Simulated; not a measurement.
# Be(CN)2 (C2BeN2): a spread of methods and bases

How do the results and run time of Be(CN)2 (C2BeN2) respond when the settings are drawn wide?

Method: the settings change from run to run; program: unnamed code, Gaussian basis.

## 1. The relaxed structure

The geometry comes from an earlier relaxation with B3LYP-D4 in a triple-zeta def2 set; it is a stationary point.

5 atoms, charge 0, spin multiplicity 1.

Atoms are counted from 1 here; the program's logs count them from 0.

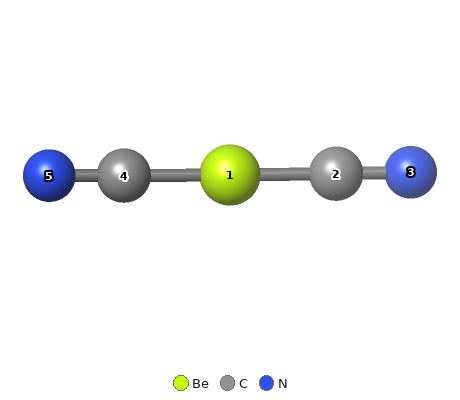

The structure; beryllium green, carbon grey, nitrogen blue; atoms are numbered from 1 in the order of the file.

## 2. PBEsol/cc-pVTZ

This run has finite nuclei.

Contents of in.yaml:

```yaml
crystal:
  periodic: [false, false, false]
  atoms:
    - {symbol: Be, position_ang: [0.006051, 0.006271, -0.000061]}
    - {symbol: C, position_ang: [0.009458, 0.011732, 1.643393]}
    - {symbol: N, position_ang: [0.004433, 0.014023, 2.797667]}
    - {symbol: C, position_ang: [-0.004261, -0.008568, -1.643437]}
    - {symbol: N, position_ang: [-0.015682, -0.023457, -2.797572]}
basis:
  gaussian: {orbitals: cc-pVTZ, nuclear_model: gaussian}
hamiltonian: {xc: {name: PBEsol}}
scf: {omitted_lower_state_checks: [starts]}
output: {forces: true}
```

The run is started by

```sh
$ dft run in.yaml --threads 4 --pin off --events-out ev --progress --plain --max-ram 3916MiB
```

Standard output:

```text
Functional definition: PBEsol
  name "PBEsol"
  cite "Perdew et al., Phys. Rev. Lett. 100, 136406 (2008) doi:10.1103/PhysRevLett.100.136406"
  cite "Perdew, Burke & Ernzerhof, Phys. Rev. Lett. 77, 3865 (1996) doi:10.1103/PhysRevLett.77.3865"
  parent pbesol
  exchange = pbesol_x
  correlation = pbesol_c
these checks for a lower state are left out or cut short: starts
840 factors; their error is unknown
mean field evaluation 1: about -5417.5883 eV, gradient 6.6e1 eV
mean field evaluation 2: about -5367.4582 eV, gradient 1.5e2 eV
mean field evaluation 4: about -5426.8060 eV, gradient 1.2e1 eV
mean field evaluation 8: about -5427.1059 eV, gradient 1.5e-1 eV
mean field evaluation 16: about -5427.1059 eV, gradient 2.8e-5 eV
mean field -5427.10590544 eV, -199.4424634002 hartree, gradient 2.8e-5 eV, S^2 0.000000; 0 other end points of the search recorded, 0 dependent functions left out
the calculation of the forces begins
reference -5427.10594043 eV, -199.4424646863 hartree; 15, 15 occupied and 135, 135 virtual orbitals, 840 factors
Total energy: -5427.10594043 eV, -199.4424646863 hartree
Atom 0 at     0.006051     0.006271    -0.000061 Å, force     0.000860    -0.004543    -0.000144 eV/Å
Atom 1 at     0.009458     0.011732     1.643393 Å, force     0.000284    -0.000080    -1.327091 eV/Å
Atom 2 at     0.004433     0.014023     2.797667 Å, force    -0.001252     0.003376     1.381460 eV/Å
Atom 3 at    -0.004261    -0.008568    -1.643437 Å, force     0.011190     0.016468     1.327054 eV/Å
Atom 4 at    -0.015682    -0.023457    -2.797572 Å, force    -0.011082    -0.015221    -1.381278 eV/Å
Dipole moment:     0.006850     0.007026    -0.000061 e Å
Checks for a lower state left out: starts
```

It took 0.8 s on 4 threads of Arm Neoverse V1, shared host.

Largest force 1.381 eV/Å, dipole 0.05 D.

## 3. LC-wPBE/cc-pVTZ-DK

Set apart from the defaults: charge -1, multiplicity 2, coordinates scaled by 1.25.

Contents of in.yaml:

```yaml
crystal:
  periodic: [false, false, false]
  atoms:
    - {symbol: Be, position_ang: [0.007564, 0.007838, -0.000077]}
    - {symbol: C, position_ang: [0.011823, 0.014665, 2.054241]}
    - {symbol: N, position_ang: [0.005542, 0.017529, 3.497084]}
    - {symbol: C, position_ang: [-0.005326, -0.010711, -2.054296]}
    - {symbol: N, position_ang: [-0.019602, -0.029321, -3.496965]}
basis:
  gaussian: {orbitals: cc-pVTZ-DK}
total_charge: -1
magnetization: {spin_polarized: true, initial_magnetization: 1}
hamiltonian: {xc: {name: LC-wPBE}}
output: {forces: true}
```

Same command.

Standard output, cut to the lines that bear on the results:

```text
Functional definition: LC-wPBE
  name "LC-wPBE"
  cite "Vydrov & Scuseria, J. Chem. Phys. 125, 234109 (2006) doi:10.1063/1.2409292"
  cite "Heyd & Scuseria, J. Chem. Phys. 120, 7274 (2004) doi:10.1063/1.1668634"
  cite "Ernzerhof & Perdew, J. Chem. Phys. 109, 3313 (1998) doi:10.1063/1.476928"
  cite "Perdew, Burke & Ernzerhof, Phys. Rev. Lett. 77, 3865 (1996) doi:10.1103/PhysRevLett.77.3865"
  parent pbe
[...]
850 factors; their error is unknown
258 factors; integrals over basis functions are off by at most 5.7e-5 eV
[...]
mean field -5447.94465393 eV, -200.2082732826 hartree, gradient 1.8e-10 eV, S^2 1.047852; 6 other end points of the search recorded, 0 dependent functions left out
[...]
reference -5447.94465394 eV, -200.2082732828 hartree; 16, 15 occupied and 134, 135 virtual orbitals, 850 factors
Total energy: -5447.94465394 eV, -200.2082732828 hartree
Relativity: scalar
Atom 0 at     0.007564     0.007838    -0.000077 Å, force    -0.000030     0.017388    -0.000072 eV/Å
Atom 1 at     0.011823     0.014665     2.054241 Å, force    -0.082363    -0.008432    10.669694 eV/Å
Atom 2 at     0.005542     0.017529     3.497084 Å, force     0.067341    -0.021221   -14.160578 eV/Å
Atom 3 at    -0.005326    -0.010711    -2.054296 Å, force    -0.129428    -0.178980   -10.667855 eV/Å
Atom 4 at    -0.019602    -0.029321    -3.496965 Å, force     0.144480     0.191246    14.158811 eV/Å
Dipole moment:     0.000858    -0.005951     0.000020 e Å
```

Wall time 30 s (4 threads of Arm Neoverse V1, shared host).

Largest force 14.161 eV/Å, ⟨S²⟩ 1.048. The spin excess of 0.30 shows a contaminated determinant.

## 4. CAM-B3LYP/6-31G

Options: charge +1, multiplicity 2, D3(BJ) with three-body dispersion, high accuracy.

Contents of in.yaml:

```yaml
crystal:
  periodic: [false, false, false]
  atoms:
    - {symbol: Be, position_ang: [0.006051, 0.006271, -0.000061]}
    - {symbol: C, position_ang: [0.009458, 0.011732, 1.643393]}
    - {symbol: N, position_ang: [0.004433, 0.014023, 2.797667]}
    - {symbol: C, position_ang: [-0.004261, -0.008568, -1.643437]}
    - {symbol: N, position_ang: [-0.015682, -0.023457, -2.797572]}
basis:
  gaussian: {orbitals: 6-31G}
total_charge: 1
magnetization: {spin_polarized: true, initial_magnetization: 1}
hamiltonian: {xc: {name: CAM-B3LYP}, dispersion: d3bjatm}
accuracy: high
output: {forces: true}
```

The command is unchanged.

Standard output, cut to the lines that bear on the results:

```text
Functional definition: CAM-B3LYP
  name "CAM-B3LYP"
  cite "Yanai, Tew & Handy, Chem. Phys. Lett. 393, 51 (2004) doi:10.1016/j.cplett.2004.06.011"
  cite "Iikura, Tsuneda, Yanai & Hirao, J. Chem. Phys. 115, 3540 (2001) doi:10.1063/1.1383587"
  cite "Becke, Phys. Rev. A 38, 3098 (1988) doi:10.1103/PhysRevA.38.3098"
  cite "Lee, Yang & Parr, Phys. Rev. B 37, 785 (1988) doi:10.1103/PhysRevB.37.785"
  cite "Vosko, Wilk & Nusair, Can. J. Phys. 58, 1200 (1980) doi:10.1139/p80-159"
[...]
  # Exact exchange under (alpha + beta erf(omega r))/r, Becke's under what is left of 1/r.
[...]
1074 factors; integrals over basis functions are off by at most 3.2e-9 eV
310 factors; integrals over basis functions are off by at most 2.0e-9 eV
[...]
mean field -5436.90206180 eV, -199.8024655066 hartree, gradient 2.7e-8 eV, S^2 0.772430; 6 other end points of the search recorded, 0 dependent functions left out
[...]
reference -5436.90207819 eV, -199.8024661090 hartree; 15, 14 occupied and 30, 31 virtual orbitals, 1074 factors
Total energy: -5436.97525500 eV, -199.8051553071 hartree
Atom 0 at     0.006051     0.006271    -0.000061 Å, force    -0.264799    -0.057362    -0.002169 eV/Å
Atom 1 at     0.009458     0.011732     1.643393 Å, force     0.268806     0.046116    -4.891584 eV/Å
Atom 2 at     0.004433     0.014023     2.797667 Å, force    -0.135325    -0.014419     5.152506 eV/Å
Atom 3 at    -0.004261    -0.008568    -1.643437 Å, force     0.295279     0.112845     4.901084 eV/Å
Atom 4 at    -0.015682    -0.023457    -2.797572 Å, force    -0.163961    -0.087181    -5.159837 eV/Å
Dipole moment:     0.073916     0.021316     0.001987 e Å
```

Run time: 30 s. Hardware: 4 threads of Arm Neoverse V1, shared host.

Largest force 5.163 eV/Å, ⟨S²⟩ 0.772.

## 5. wPBEh/6-31++G**

This run has multiplicity 3, a grid of angular degree 11.

in.yaml: that of step 4 with these lines changed.

```diff
@@ -9,7 +9,6 @@
 basis:
-  gaussian: {orbitals: 6-31G}
-total_charge: 1
-magnetization: {spin_polarized: true, initial_magnetization: 1}
-hamiltonian: {xc: {name: CAM-B3LYP}, dispersion: d3bjatm}
-accuracy: high
+  gaussian: {orbitals: "6-31++G**", final_grid: {core_spheres: 5, valence_spheres: 4, degree: 11}}
+magnetization: {spin_polarized: true, initial_magnetization: 2}
+hamiltonian: {xc: {name: wPBEh}}
+scf: {omitted_lower_state_checks: [starts]}
 output: {forces: true}
```

Launched as before.

Standard output, cut to the lines that bear on the results:

```text
Functional definition: wPBEh
  name "wPBEh"
  cite "Heyd, Scuseria & Ernzerhof, J. Chem. Phys. 118, 8207 (2003) doi:10.1063/1.1564060"
  cite "Krukau, Vydrov, Izmaylov & Scuseria, J. Chem. Phys. 125, 224106 (2006) doi:10.1063/1.2404663"
  cite "Heyd & Scuseria, J. Chem. Phys. 120, 7274 (2004) doi:10.1063/1.1668634"
  cite "Ernzerhof & Perdew, J. Chem. Phys. 109, 3313 (1998) doi:10.1063/1.476928"
  cite "Perdew, Burke & Ernzerhof, Phys. Rev. Lett. 77, 3865 (1996) doi:10.1103/PhysRevLett.77.3865"
  parent pbe
[...]
846 factors; integrals over basis functions are off by at most 6.3e-4 eV
102 factors; integrals over basis functions are off by at most 6.5e-6 eV
[...]
mean field -5443.29387770 eV, -200.0373604083 hartree, gradient 1.4e-10 eV, S^2 2.004432; 0 other end points of the search recorded, 0 dependent functions left out
[...]
reference -5443.29395759 eV, -200.0373633444 hartree; 16, 14 occupied and 79, 81 virtual orbitals, 846 factors
Total energy: -5443.29395759 eV, -200.0373633444 hartree
Atom 0 at     0.006051     0.006271    -0.000061 Å, force     0.005194    -0.002679     0.398503 eV/Å
Atom 1 at     0.009458     0.011732     1.643393 Å, force     0.037111    -0.026125   -13.182881 eV/Å
Atom 2 at     0.004433     0.014023     2.797667 Å, force    -0.041632     0.029157    12.883109 eV/Å
Atom 3 at    -0.004261    -0.008568    -1.643437 Å, force     0.004967     0.010144     1.378297 eV/Å
Atom 4 at    -0.015682    -0.023457    -2.797572 Å, force    -0.005639    -0.010497    -1.477028 eV/Å
Dipole moment:     0.008334     0.010433     0.683056 e Å
Checks for a lower state left out: starts
```

Wall time 3.9 s (4 threads of Arm Neoverse V1, shared host).

Largest force 13.183 eV/Å, dipole 3.28 D, ⟨S²⟩ 2.004.

## 6. The runs in one table

| level | charge | multiplicity | geometry | functions | energy (eV) | time |
| --- | --- | --- | --- | --- | --- | --- |
| PBEsol/cc-pVTZ | 0 | 1 | relaxed | 150 | -5427.106 | 0.8 s |
| LC-wPBE/cc-pVTZ-DK | -1 | 2 | scaled | 150 | -5447.945 | 30 s |
| CAM-B3LYP/6-31G | 1 | 2 | relaxed | 45 | -5436.975 | 30 s |
| wPBEh/6-31++G** | 0 | 3 | relaxed | 95 | -5443.294 | 3.9 s |

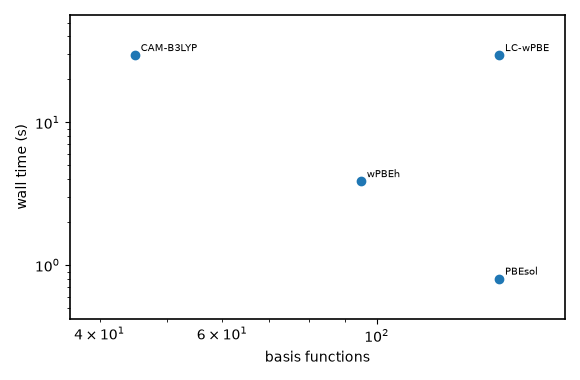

Wall time against the number of basis functions (shared host).

## 7. Summary of results

```
quantity                     value
    runs                         4
quickest     PBEsol/cc-pVTZ, 0.8 s
 slowest  LC-wPBE/cc-pVTZ-DK, 30 s
```

In words: The runs differ in state or geometry as well as level, so their energies can't be set against each other. LC-wPBE/cc-pVTZ-DK took 37 times as long as PBEsol/cc-pVTZ. The jobs differ in tasks and options as well as level. At the B3LYP-D4/def2-TZVP geometry and in the same state, the sound runs without point charges leave forces up to 1.38 eV/Å (PBEsol/cc-pVTZ).
